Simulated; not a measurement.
# C₃H₆FIn: one molecule under many settings, part 2 of 2

Gaussian basis; the settings change from run to run. The steps go on from the part before.

## Step 7: B3LYP/STO-3G

Options: D4 dispersion, high accuracy, the search for lower states set to off.

File in.yaml:

```yaml
crystal:
  periodic: [false, false, false]
  atoms:
    - {symbol: C, position_ang: [-0.592914, 1.751231, 1.767704]}
    - {symbol: C, position_ang: [-1.072549, 0.939175, 0.829095]}
    - {symbol: In, position_ang: [0.283194, -0.277541, -0.242586]}
    - {symbol: C, position_ang: [0.524241, -1.742403, -1.765141]}
    - {symbol: F, position_ang: [2.052038, 0.177012, 0.525922]}
    - {symbol: H, position_ang: [0.468782, 1.801496, 1.992587]}
    - {symbol: H, position_ang: [-1.242853, 2.400831, 2.351603]}
    - {symbol: H, position_ang: [-2.142554, 0.921569, 0.637574]}
    - {symbol: H, position_ang: [0.469158, -1.265355, -2.744831]}
    - {symbol: H, position_ang: [-0.251836, -2.505260, -1.705365]}
    - {symbol: H, position_ang: [1.505285, -2.200755, -1.646561]}
basis:
  gaussian: {orbitals: STO-3G}
hamiltonian: {xc: {name: B3LYP}, dispersion: d4}
accuracy: high
scf: {lower_state_search: off}
output: {forces: true}
```

On the command line:

```bash
> dft run in.yaml --threads 4 --pin off --events-out ev --progress --plain --max-ram 10444MiB
```

The program printed:

```text
Functional definition: B3LYP
  name "B3LYP"
  cite "Stephens, Devlin, Chabalowski & Frisch, J. Phys. Chem. 98, 11623 (1994) doi:10.1021/j100096a001"
  cite "Becke, Phys. Rev. A 38, 3098 (1988) doi:10.1103/PhysRevA.38.3098"
  cite "Lee, Yang & Parr, Phys. Rev. B 37, 785 (1988) doi:10.1103/PhysRevB.37.785"
  cite "Vosko, Wilk & Nusair, Can. J. Phys. 58, 1200 (1980) doi:10.1139/p80-159"
  parameter a0 = 0.2
  parameter ax = 0.72
  parameter ac = 0.81
  exchange = (1 - a0 - ax)*slater_x + ax*b88_x + a0*exact_x
  correlation = (1 - ac)*vwn_rpa_c + ac*lyp_c
these checks for a lower state are left out or cut short: stability, starts, cluster_reference, orbital_swaps, neighbouring_geometries, increment
1078 factors; integrals over basis functions are off by at most 4.0e-9 eV
mean field evaluation 1: about -160537.6726 eV, gradient 2.4e1 eV
mean field evaluation 2: about -160511.3734 eV, gradient 9.7e1 eV
mean field evaluation 4: about -160540.2766 eV, gradient 4.3e0 eV
mean field evaluation 8: about -160540.2413 eV, gradient 4.0e-1 eV
mean field evaluation 16: about -160540.2420 eV, gradient 8.7e-6 eV
mean field -160540.24196171 eV, -5899.7450740083 hartree, gradient 5.7e-8 eV, S^2 0.000000; 0 other end points of the search recorded, 0 dependent functions left out
the calculation of the forces begins
reference -160540.24200005 eV, -5899.7450754173 hartree; 41, 41 occupied and 12, 12 virtual orbitals, 1078 factors
Total energy: -160540.56227894 eV, -5899.7568454497 hartree
Atom 0 at    -0.592914     1.751231     1.767704 Å, force    -0.393153     0.183616     0.131585 eV/Å
Atom 1 at    -1.072549     0.939175     0.829095 Å, force     1.868508    -1.969456    -1.786576 eV/Å
Atom 2 at     0.283194    -0.277541    -0.242586 Å, force     0.618542     0.468916     0.581433 eV/Å
Atom 3 at     0.524241    -1.742403    -1.765141 Å, force    -0.378456     1.771141     1.764536 eV/Å
Atom 4 at     2.052038     0.177012     0.525922 Å, force    -1.700201    -0.425456    -0.726962 eV/Å
Atom 5 at     0.468782     1.801496     1.992587 Å, force     0.483140     0.126038     0.211614 eV/Å
Atom 6 at    -1.242853     2.400831     2.351603 Å, force    -0.113534     0.377036     0.381383 eV/Å
Atom 7 at    -2.142554     0.921569     0.637574 Å, force    -0.575119     0.175801     0.093615 eV/Å
Atom 8 at     0.469158    -1.265355    -2.744831 Å, force     0.040655    -0.093144    -0.304280 eV/Å
Atom 9 at    -0.251836    -2.505260    -1.705365 Å, force    -0.042768    -0.293883    -0.145100 eV/Å
Atom 10 at     1.505285    -2.200755    -1.646561 Å, force     0.192387    -0.320609    -0.201247 eV/Å
Dipole moment:    -0.153974    -0.084048    -0.117365 e Å
Checks for a lower state left out: stability, starts, cluster_reference, orbital_swaps, neighbouring_geometries, increment
```

Run time: 0.95 s. Hardware: 4 threads of AMD EPYC 9R45, shared host.

Largest force 3.250 eV/Å, dipole 1.01 D.

## Step 8: B2PLYP/def2-TZVPP

Options: atoms shaken by 0.15 Å, relativity set to none, the search for lower states set to light.

File in.yaml:

```yaml
crystal:
  periodic: [false, false, false]
  atoms:
    - {symbol: C, position_ang: [-0.767406, 1.988778, 1.822733]}
    - {symbol: C, position_ang: [-0.866022, 1.049332, 0.884737]}
    - {symbol: In, position_ang: [0.436673, -0.349380, -0.276928]}
    - {symbol: C, position_ang: [0.478787, -1.655536, -1.829286]}
    - {symbol: F, position_ang: [2.084949, 0.073881, 0.495319]}
    - {symbol: H, position_ang: [0.366790, 1.908783, 1.819397]}
    - {symbol: H, position_ang: [-1.405788, 2.386096, 2.256328]}
    - {symbol: H, position_ang: [-2.011262, 0.930314, 0.699424]}
    - {symbol: H, position_ang: [0.574678, -1.127856, -2.290145]}
    - {symbol: H, position_ang: [-0.559501, -2.497365, -2.172381]}
    - {symbol: H, position_ang: [1.633154, -2.256566, -1.908693]}
basis:
  gaussian: {orbitals: def2-TZVPP}
hamiltonian: {xc: {name: B2PLYP}, pseudopotentials: {relativity: none}}
scf: {lower_state_search: light}
```

The command is unchanged.

The program printed:

```text
Functional definition: B2PLYP
  name "B2PLYP"
  cite "Grimme, J. Chem. Phys. 124, 034108 (2006) doi:10.1063/1.2148954"
  cite "Becke, Phys. Rev. A 38, 3098 (1988) doi:10.1103/PhysRevA.38.3098"
  cite "Lee, Yang & Parr, Phys. Rev. B 37, 785 (1988) doi:10.1103/PhysRevB.37.785"
  parameter a = 0.53
  parameter c = 0.27
  exchange = (1 - a)*b88_x + a*exact_x
  correlation = (1 - c)*lyp_c + c*(mp2_os + mp2_ss)
1708 factors; integrals over basis functions are off by at most 1.0e-3 eV
mean field evaluation 1: about -11060.0204 eV, gradient 7.6e1 eV
mean field evaluation 2: about -11060.1082 eV, gradient 7.6e1 eV
mean field evaluation 4: about -11072.1544 eV, gradient 9.0e0 eV
mean field evaluation 8: about -11072.2880 eV, gradient 7.6e-1 eV
mean field evaluation 16: about -11072.2891 eV, gradient 8.1e-4 eV
mean field -11072.28908418 eV, -406.8991187767 hartree, gradient 8.9e-6 eV, S^2 0.000000; 0 other end points of the search recorded, 0 dependent functions left out
8 core orbitals not correlated: weight in the atoms' cores, before any rotation towards them, 1.000 or more for the frozen orbitals, at most 0.000 for the correlated occupied ones
reference -11072.28928421 eV, -406.8991261276 hartree; 19, 19 occupied and 231, 231 virtual orbitals, 1708 factors
second order -34.67751712 eV of doubles, -0.00000000 eV of singles
Total energy: -11081.65221384 eV, -407.2432074448 hartree
```

It took 3 s on 4 threads of AMD EPYC 9R45, shared host; peak memory 0.71 GiB.

## Step 9: wB97/def2-mTZVPP

Options: atoms shaken by 0.08 Å, finite nuclei.

File in.yaml:

```yaml
crystal:
  periodic: [false, false, false]
  atoms:
    - {symbol: C, position_ang: [-0.650181, 1.727968, 1.803015]}
    - {symbol: C, position_ang: [-1.139596, 0.947251, 0.817519]}
    - {symbol: In, position_ang: [0.445327, -0.222561, -0.253996]}
    - {symbol: C, position_ang: [0.581490, -1.770088, -1.832347]}
    - {symbol: F, position_ang: [2.050872, 0.205934, 0.525501]}
    - {symbol: H, position_ang: [0.441927, 1.878397, 1.890118]}
    - {symbol: H, position_ang: [-1.213544, 2.459363, 2.347213]}
    - {symbol: H, position_ang: [-2.125743, 0.775720, 0.601824]}
    - {symbol: H, position_ang: [0.540272, -1.363801, -2.762628]}
    - {symbol: H, position_ang: [-0.260124, -2.408327, -1.651421]}
    - {symbol: H, position_ang: [1.500579, -2.086212, -1.618757]}
basis:
  gaussian: {orbitals: def2-mTZVPP, nuclear_model: gaussian}
hamiltonian: {xc: {name: wB97}}
output: {forces: true}
```

Launched as before.

The program printed:

```text
Functional definition: wB97
  name "wB97"
  cite "Chai & Head-Gordon, J. Chem. Phys. 128, 084106 (2008) doi:10.1063/1.2834918"
  cite "Becke, J. Chem. Phys. 107, 8554 (1997) doi:10.1063/1.475007"
  parameter omega = 0.4/bohr
  parameter cx1 = 1.13116
  parameter cx2 = -2.74915
  parameter cx3 = 12.0900
  parameter cx4 = -5.71642
  parameter css1 = -2.55352
  parameter css2 = 11.8926
  parameter css3 = -26.9452
  parameter css4 = 17.0927
  parameter cos1 = 3.99051
  parameter cos2 = -17.0066
  parameter cos3 = 1.07292
  parameter cos4 = 8.88211
  # The coefficients of nought are those of the uniform gas.
  exchange = spin_sum(e_x_unif_sr(omega)*poly(b97_u_x, 1, cx1, cx2, cx3, cx4)) + exact_x_lr(omega)
  correlation = spin_sum(e_c_pw_same_spin*poly(b97_u_same, 1, css1, css2, css3, css4))
      + integral(e_c_pw_opposite_spin*poly(b97_u_opposite, 1, cos1, cos2, cos3, cos4))
1416 factors; their error is unknown
465 factors; integrals over basis functions are off by at most 2.5e-5 eV
mean field evaluation 1: about -11094.6802 eV, gradient 5.6e1 eV
mean field evaluation 2: about -11095.5321 eV, gradient 6.0e1 eV
mean field evaluation 4: about -11100.6998 eV, gradient 2.0e0 eV
mean field evaluation 8: about -11100.7072 eV, gradient 4.7e-2 eV
mean field evaluation 16: about -11100.6872 eV, gradient 7.1e-5 eV
mean field -11100.68721136 eV, -407.9427307013 hartree, gradient 7.2e-5 eV, S^2 0.000000; 0 other end points of the search recorded, 0 dependent functions left out
the calculation of the forces begins
reference -11100.68719702 eV, -407.9427301744 hartree; 27, 27 occupied and 120, 120 virtual orbitals, 1416 factors
Total energy: -11100.68719702 eV, -407.9427301744 hartree
Atom 0 at    -0.650181     1.727968     1.803015 Å, force     0.574541     0.052128    -1.794482 eV/Å
Atom 1 at    -1.139596     0.947251     0.817519 Å, force     4.237095    -0.305473     0.794698 eV/Å
Atom 2 at     0.445327    -0.222561    -0.253996 Å, force    -4.805459    -0.731204    -1.857791 eV/Å
Atom 3 at     0.581490    -1.770088    -1.832347 Å, force    -3.315724     2.073991     2.796229 eV/Å
Atom 4 at     2.050872     0.205934     0.525501 Å, force     3.756416     1.000523     1.784326 eV/Å
Atom 5 at     0.441927     1.878397     1.890118 Å, force    -0.482092    -0.376880     0.190653 eV/Å
Atom 6 at    -1.213544     2.459363     2.347213 Å, force    -0.721431     0.061612     0.598708 eV/Å
Atom 7 at    -2.125743     0.775720     0.601824 Å, force    -2.703325    -0.013865    -0.304009 eV/Å
Atom 8 at     0.540272    -1.363801    -2.762628 Å, force    -0.195893     1.287367    -2.900598 eV/Å
Atom 9 at    -0.260124    -2.408327    -1.651421 Å, force    -0.106143    -0.829209     0.016862 eV/Å
Atom 10 at     1.500579    -2.086212    -1.618757 Å, force     3.762018    -2.218991     0.675404 eV/Å
Dipole moment:    -0.406341    -0.121634    -0.266155 e Å
```

Wall time 2 s (4 threads of AMD EPYC 9R45, shared host); peak memory 0.33 GiB.

Largest force 5.204 eV/Å, dipole 2.41 D.

## Step 10: The runs in one table

```
               level  charge  multiplicity  geometry  functions  energy (eV)    time
    r2SCANh/def2-SVP       0             1   relaxed        112   -11096.098  0.95 s
   r2SCANh/def2-TZVP      -1             2   relaxed        210   -11100.261   4.7 s
  PBEsol/def2-mTZVPP      -1             2    shaken        147   -11062.327   2.7 s
    wPBEh/def2-TZVPP      -1             2   relaxed        258   -11095.937   4.6 s
LC-wPBE/x2c-TZVPPall       0             3   relaxed        268  -165943.650   8.5 s
        B3LYP/STO-3G       0             1   relaxed         53  -160540.562  0.95 s
   B2PLYP/def2-TZVPP       0             1    shaken        258   -11081.652     3 s
    wB97/def2-mTZVPP       0             1    shaken        147   -11100.687     2 s
```

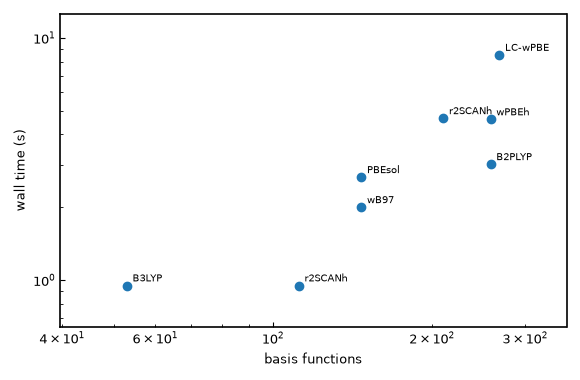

Wall time against the number of basis functions (shared host).

## Step 11: Outcome

The summary covers parts 1 to 2.

```
                                         quantity                        value
                                             runs                            8
                                         quickest     r2SCANh/def2-SVP, 0.95 s
                                          slowest  LC-wPBE/x2c-TZVPPall, 8.5 s
spread of total energies, same state and geometry                  149444.5 eV
```

In words: LC-wPBE/x2c-TZVPPall took 9 times as long as r2SCANh/def2-SVP. The jobs differ in tasks and options as well as level. The totals spread over 149444 eV; they can't be compared across methods or bases. Some of these runs are scalar-relativistic and others not, which shifts the totals of all-electron atoms past neon by several eV an atom and more; core potentials, where a basis has them, take the core out of the total altogether. At the PBE0-D4/def2-TZVP geometry and in the same state, the sound runs without point charges leave forces up to 3.25 eV/Å (B3LYP/STO-3G), against 5.2 eV/Å where the atoms were moved.
